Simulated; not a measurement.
# NaF (Fm-3m):As_F, thermodynamic levels from a 54-atom cell

Aim: at which Fermi levels does As_F in NaF (Fm-3m) change its charge? The model is a cell of 54 host atoms with 1 F taken out and 1 As put in.

Calculated with an electronic-structure code; place-levels on HSE06 runs: charge-transition levels and formation energies with image-charge correction and potential alignment at the atomic sites.

In doubt: the hybrid run may have settled on a false gap or state (in some of the runs), so the values of those runs are not to be relied on.

## 1. The starting structure

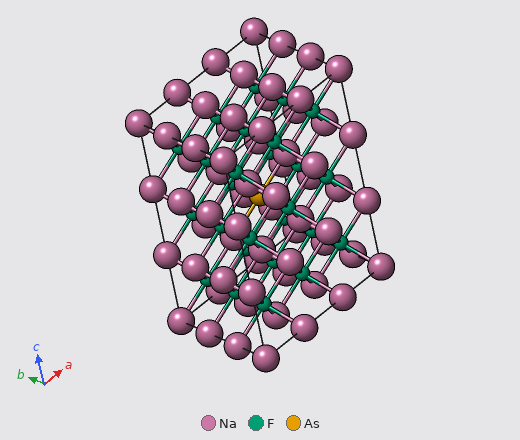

The starting structure, seen slightly off an axis (sodium pink, fluorine teal, arsenic orange). Bonds to atoms that aren't drawn are left out. Some periodic images of atoms are drawn too.

The cell holds 54 atoms: 27 Na, 26 F and 1 As. Its edges and angles: a = 9.816 Å, b = 9.816 Å, c = 9.816 Å, α = 60.0°, β = 60.0°, γ = 60.0°. It derives from NaF (space group Fm-3m). Nearest the centre at fractional (0.500, 0.500, 0.500): As28 at 0.00 Å, Na51 at 2.31 Å, Na47 at 2.31 Å, Na35 at 2.31 Å, Na29 at 2.31 Å, Na45 at 2.31 Å, Na33 at 2.31 Å, F26 at 3.27 Å.

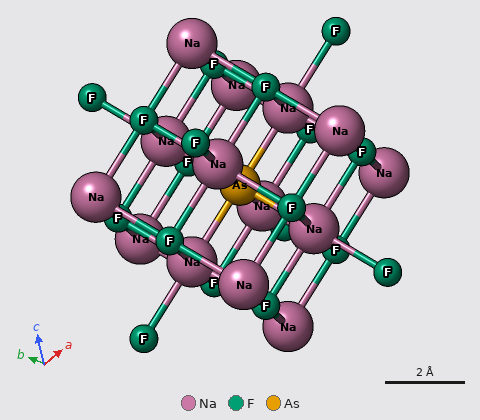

The atoms within 5 Å of the centre.

Coordinates:

```xyz
54
Lattice="0.0000 6.9412 6.9412 6.9412 0.0000 6.9412 6.9412 6.9412 0.0000" Properties=species:S:1:pos:R:3 pbc="T T T"
Na    0.0000    0.0000    0.0000
F     2.3137    2.3137    2.3137
Na    2.3137    2.3137    0.0000
F     4.6275    4.6275    2.3137
Na    4.6275    4.6275    0.0000
F     6.9412    6.9412    2.3137
Na    2.3137    0.0000    2.3137
F     4.6275    2.3137    4.6275
Na    4.6275    2.3137    2.3137
F     6.9412    4.6275    4.6275
Na    6.9412    4.6275    2.3137
F     9.2550    6.9412    4.6275
Na    4.6275    0.0000    4.6275
F     6.9412    2.3137    6.9412
Na    6.9412    2.3137    4.6275
F     9.2550    4.6275    6.9412
Na    9.2550    4.6275    4.6275
F    11.5687    6.9412    6.9412
Na    0.0000    2.3137    2.3137
F     2.3137    4.6275    4.6275
Na    2.3137    4.6275    2.3137
F     4.6275    6.9412    4.6275
Na    4.6275    6.9412    2.3137
F     6.9412    9.2550    4.6275
Na    2.3137    2.3137    4.6275
F     4.6275    4.6275    6.9412
Na    4.6275    4.6275    4.6275
As    6.9412    6.9412    6.9412
Na    6.9412    6.9412    4.6275
F     9.2550    9.2550    6.9412
Na    4.6275    2.3137    6.9412
F     6.9412    4.6275    9.2550
Na    6.9412    4.6275    6.9412
F     9.2550    6.9412    9.2550
Na    9.2550    6.9412    6.9412
F    11.5687    9.2550    9.2550
Na    0.0000    4.6275    4.6275
F     2.3137    6.9412    6.9412
Na    2.3137    6.9412    4.6275
F     4.6275    9.2550    6.9412
Na    4.6275    9.2550    4.6275
F     6.9412   11.5687    6.9412
Na    2.3137    4.6275    6.9412
F     4.6275    6.9412    9.2550
Na    4.6275    6.9412    6.9412
F     6.9412    9.2550    9.2550
Na    6.9412    9.2550    6.9412
F     9.2550   11.5687    9.2550
Na    4.6275    4.6275    9.2550
F     6.9412    6.9412   11.5687
Na    6.9412    6.9412    9.2550
F     9.2550    9.2550   11.5687
Na    9.2550    9.2550    9.2550
F    11.5687   11.5687   11.5687
```

Screening for the image-charge correction: ε∞ = 1.90, ε0 = 5.29, computed on the host (DFPT, PBEsol).

The cell's shortest repeat is 9.8 Å.

## 2. The runs of each charge state

Levels follow from differences of total energies between charge states, each relaxed by itself.

Random displacements of about 0.05 Å break the site symmetry at the start, so that the relaxation can reach a distorted minimum if there is one. Forces are taken at one point at (¼, ¼, ¼). The cell holds 2 electrons more than the neutral one, with a uniform background that keeps it neutral on the whole.

One state's input; the others differ in charge, spin, start and seed, and in occupations where the table says so.

qm2.relax/input.yaml reads:

```yaml
crystal:
  lattice:
    - [0.0, 2.31374787, 2.31374787]
    - [2.31374787, 0.0, 2.31374787]
    - [2.31374787, 2.31374787, 0.0]
  atoms:
    - { symbol: Na, position: [0.0, 0.0, 0.0] }
    - { symbol: F, position: [0.5, 0.5, 0.5] }
  supercell: [3, 3, 3]
  defects: [{ substitution: { at: 27, symbol: As } }]
total_charge: -2
basis:
  ecutwfc: 420
  xc_grid: 2
hamiltonian:
  xc: pbesol
kpoints:
  mp_grid: { grid: [1, 1, 1], shift: [0.25, 0.25, 0.25] }
scf:
  occupations: { method: fixed }
  max_iter: 60
output:
  forces: true
  charged_corrections:
    epsilon: 1.9
    static_epsilon: 5.29
    defect_position: [0.5, 0.5, 0.5]
relax:
  f_tol: 0.02
  max_steps: 60
  random_displacement: { amplitude: 0.05, seed: 1990 }
checkpoint:
  write: "../qm2.relax.run"
  compress: false
  write_wavefunctions: true
  write_every: 100000
```

The run is started by

```bash
> dft run input.yaml --threads 32 --pin off --max-ram 131891MiB --backend cuda --events-out ev --progress --plain --runs-dir out
```

Exact exchange opens the gap and lessens the self-interaction that spreads bound carriers; this run is a single point that starts from the saved hybrid relaxation.

The run of this state that the levels use, under HSE06:

qm2.hybq/input.yaml reads:

```yaml
crystal:
  checkpoint: "../qm2.hrelax.run"
  host: checkpoint
total_charge: -2
basis:
  ecutwfc: 420
  xc_grid: 2
hamiltonian:
  xc: hse06
kpoints:
  mp_grid: { grid: [1, 1, 1], shift: [0.25, 0.25, 0.25] }
scf:
  occupations: { method: fermi_dirac, width: 0.01 }
  max_iter: 60
output:
  forces: true
  charged_corrections:
    epsilon: 1.9
    static_epsilon: 5.29
    defect_position: [0.5, 0.5, 0.5]
  eigenvalues: true
checkpoint:
  read: "../qm2.hrelax.run"
  write: "../qm2.hybq.run"
  compress: false
  write_wavefunctions: false
  write_every: 100000
```

Relaxations under PBEsol at one point at (¼, ¼, ¼); times on 1 × NVIDIA GB200 with 32 threads of Arm Neoverse V2, shared host:

```
charge  moment (μB)  occupations        outcome  steps  largest displacement against the far atoms (Å)   time
    −2            0        fixed      converged      6                                            0.21  3.3 s
    −1            1        fixed      converged      7                                            0.25  5.4 s
     0            0        fixed  not converged      -                                               -  1.9 s
     0            0  fermi-dirac      converged      5                                            0.29  3.9 s
     0            2        fixed      converged      6                                            0.30    5 s
```

Relaxations under HSE06 at the zone centre alone; times on 1 × NVIDIA GB200 with 32 threads of Arm Neoverse V2, shared host:

```
charge  moment (μB)  occupations    outcome  steps  largest displacement against the far atoms (Å)   time
    −2            0        fixed  converged      2                                            0.21  4.6 s
    −1            1        fixed  converged      2                                            0.25    8 s
     0            0  fermi-dirac  converged      6                                            0.33   27 s
     0            2        fixed  converged      2                                            0.30  9.3 s
```

Single points under HSE06 at one point at (¼, ¼, ¼); times on 1 × NVIDIA GB200 with 32 threads of Arm Neoverse V2, shared host:

```
charge  moment (μB)  occupations    outcome   time
    −2            0  fermi-dirac  converged  4.1 s
    −1            1  fermi-dirac  converged  7.7 s
     0            0  fermi-dirac  converged  9.2 s
     0            2  fermi-dirac  converged    7 s
```

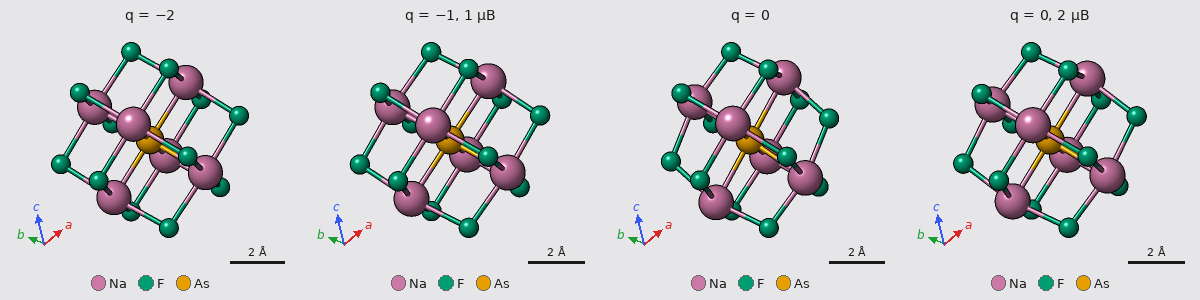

The structures near the centre after relaxation with HSE06, by charge.

Distances (Å) from As28 to the nearest atoms after relaxation with HSE06:

```
charge  moment (μB)       1.       2.       3.       4.       5.       6.
    −2            0  Na 2.52  Na 2.52  Na 2.52  Na 2.52  Na 2.52  Na 2.52
    −1            1  Na 2.56  Na 2.56  Na 2.56  Na 2.56  Na 2.56  Na 2.56
     0            0  Na 2.60  Na 2.60  Na 2.61  Na 2.61  Na 2.61  Na 2.61
     0            2  Na 2.60  Na 2.60  Na 2.60  Na 2.60  Na 2.60  Na 2.60
```

## 3. Levels against the band edges, HSE06, the zone centre alone

Exact exchange opens the gap and lessens the self-interaction that spreads bound carriers; this run is a single point that starts from the saved hybrid relaxation.

qm2.hyb/input.yaml, as its differences from qm2.hybq/input.yaml of step 2:

```diff
@@ -10,3 +10,3 @@
 kpoints:
-  mp_grid: { grid: [1, 1, 1], shift: [0.25, 0.25, 0.25] }
+  mp_grid: { grid: [1, 1, 1] }
 scf:
@@ -21,5 +21,6 @@
   eigenvalues: true
+  eigenstates: { localisation: true }
 checkpoint:
   read: "../qm2.hrelax.run"
-  write: "../qm2.hybq.run"
+  write: "../qm2.hyb.run"
   compress: false
```

Run time: 3.2 s. Hardware: 1 × NVIDIA GB200 with 32 threads of Arm Neoverse V2, shared host; peak memory 1.5 GiB.

levels.hyb.yaml reads:

```yaml
host:
  run: host.hyb.run
states: [qm2.hyb.run, qm1_M1.hyb.run, q0.hyb.run, q0_M2.hyb.run]
geometry_from:
  qm2.hyb.run: qm2.hrelax.run
  qm1_M1.hyb.run: qm1_M1.hrelax.run
  q0.hyb.run: q0.hrelax.run
  q0_M2.hyb.run: q0_M2.hrelax.run
chemical_potentials:
  F:
    energy: -805.249335
    dataset: <sha256 of the dataset>
  As:
    energy: -4857.224629
    dataset: <sha256 of the dataset>
```

The run is started by

```bash
> dft place-levels levels.hyb.yaml -- --threads 32 --pin off --max-ram 131891MiB
```

Numbers of over 12 decimals in the logs are rounded to 6 here.

Log:

```text
(0/-1) 6.664 eV above the valence edge, 1.845 eV under the conduction edge
(-1/-2) 8.457 eV above the valence edge, 0.052 eV under the conduction edge
formation energy of charge 0: +9.632 eV with the Fermi level at the valence edge
formation energy of charge -1: +16.296 eV with the Fermi level at the valence edge
formation energy of charge -2: +24.753 eV with the Fermi level at the valence edge
  edges by hse06, gap 8.509 eV; the host is sampled to repeats of 9.82 Å
[... the lines on each state left out ...]
```

Elapsed: 0.21 s, on 32 threads.

Under HSE06 the gap is 8.51 eV, (0/−1) 6.66, (−1/−2) 8.46 eV.

## 4. Levels against the band edges, HSE06, one point at (¼, ¼, ¼)

A charged cell interacts with its images and the background, and its potential has another zero than the host's. place-levels removes the first by a point-charge model, screened by the static dielectric constant since the ions have relaxed around the charge, and the second by comparing potentials at atoms far from the defect.

The host is a run of the defect-free crystal in the same cutoffs, grids and k-points, so that basis and sampling errors cancel in part in the differences. The host is run in a cell of 2 atoms on a matching mesh. Its band edges are searched through the zone by a band path, so the gap is smaller than, or equal to, that on the mesh. Chemical potentials are energies per atom of F (F2 molecule) and As (grey arsenic (A7)), run with the same functional and cutoff.

levels.hybq.yaml reads:

```yaml
host:
  run: host.hybq.run
states: [qm2.hybq.run, qm1_M1.hybq.run, q0.hybq.run, q0_M2.hybq.run]
geometry_from:
  qm2.hybq.run: qm2.hrelax.run
  qm1_M1.hybq.run: qm1_M1.hrelax.run
  q0.hybq.run: q0.hrelax.run
  q0_M2.hybq.run: q0_M2.hrelax.run
chemical_potentials:
  F:
    energy: -805.249335
    dataset: <sha256 of the dataset>
  As:
    energy: -4857.224629
    dataset: <sha256 of the dataset>
```

The run is started by

```bash
> dft place-levels levels.hybq.yaml -- --threads 32 --pin off --max-ram 131891MiB
```

Log:

```text
[... repeated set-up lines and file paths are left out, and long positions are rounded to six places ...]
(0/-1) 6.629 eV above the valence edge, 1.875 eV under the conduction edge
(-1/-2) 8.373 eV above the valence edge, 0.131 eV under the conduction edge
formation energy of charge 0: +9.595 eV with the Fermi level at the valence edge
formation energy of charge -1: +16.224 eV with the Fermi level at the valence edge
formation energy of charge -2: +24.597 eV with the Fermi level at the valence edge
  edges by hse06, gap 8.504 eV; the host is sampled to repeats of 9.82 Å
  the defect's cells are sampled to repeats of 9.82 Å, like sampling
  charge 0: +0.000 eV for its dipole among its images, +0.000 omitted
  charge -1: -66067.0958 eV with its correction of +0.106 eV, at epsilon 5.29, aligned at sites: +0.3435 eV, mean over 21 atomic sites at or beyond 4.91 Å from the defect at [0.5000, 0.5000, 0.5000], with +0.000000 for the charge's moments and without [...]
[...]
charge 0: states[2] (q0.hybq.run) stands 1.086 eV higher, with a moment of 0.00 μB against 2.00
  of the host: a hybrid's levels can ripple along a path where its exchange mesh is coarse, and an extremum then takes the crest, of which none of its warnings tells: converge the edges in the exchange mesh (kpoints.mp_grid)
  of states[3] (q0_M2.hybq.run): its alignment with the host at atomic sites is doubtful: the cell is too small to show whether the defect's potential has decayed: take a larger one; stability_check_not_made; [...]
  of states[1] (qm1_M1.hybq.run): how wide its charge is, is not read beside other atoms or cores, and a band state would take no correction. [...]
  of states[0] (qm2.hybq.run): how wide its charge is, is not read beside other atoms or cores, and a band state would take no correction. [...]
  of states[2] (q0.hybq.run): its alignment with the host at atomic sites is doubtful: the cell is too small to show whether the defect's potential has decayed: take a larger one; stability_check_not_made
```

Elapsed: 0.18 s, on 32 threads.

Under HSE06 the gap is 8.50 eV, (0/−1) 6.63, (−1/−2) 8.37 eV; the stage before (HSE06, at other k-points) gave a gap of 8.51 eV and levels within 0.08 eV of these.

Levels between the charges placed, in eV above the valence top:

```
       gap (eV)  (0/−1)  (−1/−2)
HSE06      8.50    6.63     8.37
```

Corrections by state:

```
charge  moment (μB)  image terms and alignment (eV)  band filling (eV)  ε used  over the lowest of its charge, as the program ranks them, band filling apart (eV)
     0          2.0                           0.000                  -       -                                                                              0.000
    −1          1.0                           0.106                  -    5.29                                                                              0.000
    −2          0.0                           1.102                  -    5.29                                                                              0.000
     0          0.0                           0.000                  -       -                                                                              1.086
```

From the program's caveats on the states, each cut to its opening words:

- charge 0 (2 μB), −1 (1 μB), −2, 0: its alignment with the host at atomic sites is doubtful: the cell is too small to show whether the defect's potential has decayed: take a larger one
- charge 0 (2 μB), −1 (1 μB), 0: flagged: stability check not made
- charge −1 (1 μB), −2: how wide its charge is, is not read beside other atoms or cores, and a band state would take no correction

Chemical potentials of the elements' reference phases, run alike. Formation energy by charge state (elemental references; gap 8.50 eV):

```
charge  at valence top (eV)  at conduction bottom (eV)  correction included (eV)
     0                 9.59                       9.59                      0.00
    −1                16.22                       7.72                      0.11
    −2                24.60                       7.59                      1.10
```

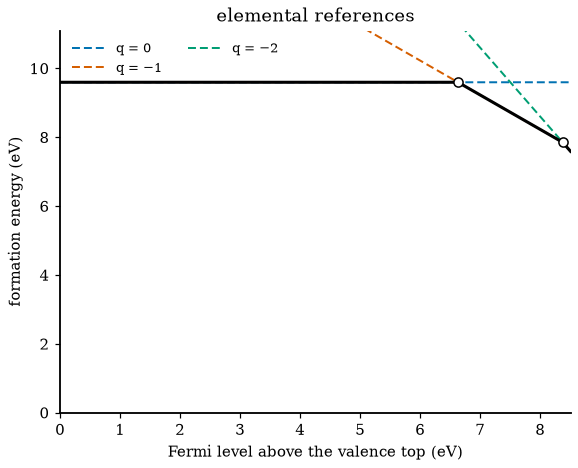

Formation energy against Fermi level; the thick line follows the lowest charge state and circles mark the transition levels.

## 5. Placing the levels, PBE0 form with 0.526 exact exchange

PBE0 form with 0.526 exact exchange on the same structure is run to see how far the result rests on the functional.

qm2.hyb2/input.yaml, as its differences from qm2.hyb/input.yaml of step 3:

```diff
@@ -8,3 +8,3 @@
 hamiltonian:
-  xc: hse06
+  xc: { preset: pbe0, exx: 0.526 }
 kpoints:
@@ -21,6 +21,5 @@
   eigenvalues: true
-  eigenstates: { localisation: true }
 checkpoint:
   read: "../qm2.hrelax.run"
-  write: "../qm2.hyb.run"
+  write: "../qm2.hyb2.run"
   compress: false
```

Elapsed: 3.6 s, on 1 × NVIDIA GB200 with 32 threads; peak memory 1.6 GiB; 11 s of CPU time.

levels.hyb2.yaml reads:

```yaml
host:
  run: host.hyb2.run
states: [qm2.hyb2.run, qm1_M1.hyb2.run, q0.hyb2.run, q0_M2.hyb2.run]
geometry_from:
  qm2.hyb2.run: qm2.hrelax.run
  qm1_M1.hyb2.run: qm1_M1.hrelax.run
  q0.hyb2.run: q0.hrelax.run
  q0_M2.hyb2.run: q0_M2.hrelax.run
```

The run is started by

```bash
> dft place-levels levels.hyb2.yaml -- --threads 32 --pin off --max-ram 131891MiB
```

Log:

```text
(0/-1) 9.350 eV above the valence edge, 3.283 eV under the conduction edge
(-1/-2) 11.239 eV above the valence edge, 1.394 eV under the conduction edge
  edges by {"exchange":"pbe","correlation":"pbe","exx":{"coeff":0.526,"omega":null}}, gap 12.633 eV; the host is sampled to repeats of 9.82 Å
[... the lines on each state left out ...]
```

Run time: 0.2 s. Hardware: 32 threads.

Under PBE0 form with 0.526 exact exchange the gap is 12.63 eV, (0/−1) 9.35, (−1/−2) 11.24 eV; the stage before (HSE06, at other k-points) gave a gap of 8.50 eV and levels within 2.87 eV of these.

## 6. Cost and result

Levels between neighbouring charges, in eV above each run's own valence top:

```
                                                                            gap (eV)  (0/−1)  (−1/−2)  GPU time a state at this stage (restarts are quicker than cold starts)
                                                  HSE06, zone centre alone      8.51    6.66     8.46                                                                   5.6 s
                                                          HSE06, (¼, ¼, ¼)      8.50    6.63     8.37                                                                     7 s
PBE0 form with 0.526 exact exchange on HSE06 structures, zone centre alone     12.63    9.35    11.24                                                                   4.9 s
```

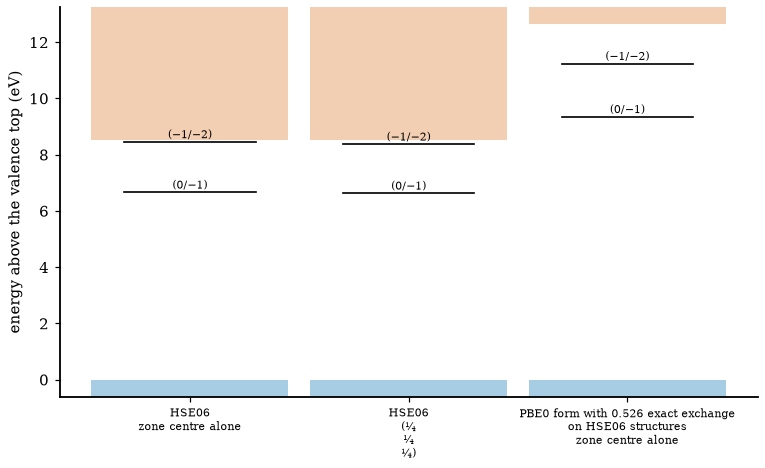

Levels between stable charges at each rung, each against its own band edges (shaded).

## 7. Summary of results

| Quantity | Value |
| --- | --- |
| gap of the host | 8.50 eV (HSE06) |
| level (0/minus 1) | 6.63 eV above the valence top |
| level (minus 1/minus 2) | 8.37 eV above the valence top |
| lowest of the charges placed, just above the valence top (0.02 eV) | 0 |
| lowest of the charges placed, just below the conduction bottom (0.02 eV) | −2 |
| lowest formation energy at mid-gap of the charges run, elemental references | 9.59 eV |

What this shows: Of the charges placed (−2, −1 and 0), the lowest changes at 6.63 eV (0/−1) and 8.37 eV (−1/−2) above the valence top, in a gap of 8.50 eV. (−1/−2) lies nearer to a band edge than the share of the finite-size correction in it (1.00 eV), and that correction holds for a localised charge alone. (−1/−2) lies 0.13 eV from a band edge, less than the doubt on such levels. Charges above 0 and below −2 were not placed, so these runs say nothing of levels that involve them. States placed: 0 at 2 μB and 0 μB; −1 at 1 μB; −2 at 0 μB. Other spin states or structures, where not listed, weren't placed. Under HSE06, the change of sampling (the zone centre alone against one point at (¼, ¼, ¼)) moves a level by 0.08 eV, which is the scale of doubt on levels at the coarser sampling. As is taken at its element; compounds, which aren't counted here, bound the chemical potentials and would shift these formation energies. The program doubts the alignment of potentials for at least one state, a sign that the cell is small. What this leaves open: one k-point off the zone centre stands for the whole zone; where a gas molecule sets a chemical potential or the host's formation energy, its binding is uncorrected; force components of up to 0.23 eV/Å remain in a run at the final settings.

[Logs are printed without paths, hosts, clocks, repeated set-up lines and the standing remarks that a program may print on its own settings, such as how far it seeks lower states.]

[Hosts, paths, dates, database ids (printed as entryN), source tags and the programs' standing remarks are cut or masked in the printed files.]

[Where a table of states has a column of steps, it counts the stored structures, which are thinned; the runs took as many ionic steps or more.]

[A defect's name tells the site on which it was built; relaxed atoms can leave that site.]

[For some hosts the program warned that the k-mesh of the response run may be too coarse for force constants and the static dielectric constant; such warnings are not shown here.]
